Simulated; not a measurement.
# Atoms in NbTe₄

NbTe₄ in the tetragonal space group P4/mcc; a = 6.550 Å and c = 6.876 Å. This is the relaxed structure, by r²SCAN with rVV10 dispersion.

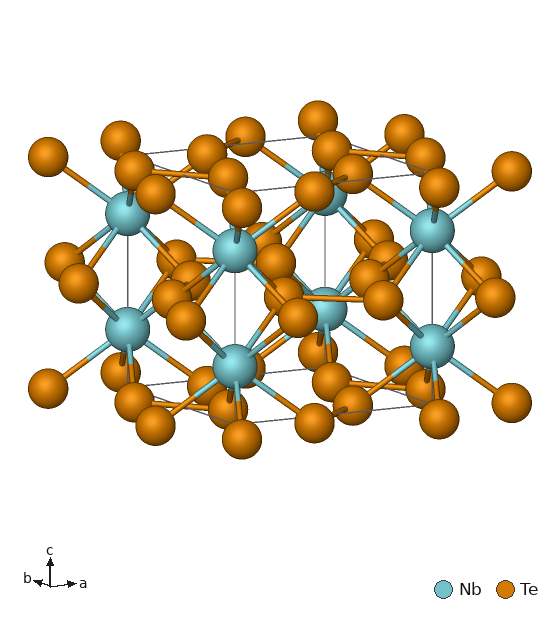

The frame is the conventional cell. Atoms beyond the cell are drawn where they complete the neighbours of those inside.

## Read from the plot

1. How many Te atoms surround each Nb, and how far away?
2. And seen from Te: to which atoms is it bound?

## Answers

1. Eight Te, 2.89 Å away.
2. To two Nb and one Te.

Measured cost: 2.2 min on 8 threads of Arm Neoverse V2, shared host (cell relaxation, r2SCAN+rVV10, NbTe4, 10 atoms, k-mesh 6×6×6, cutoff 500 eV).
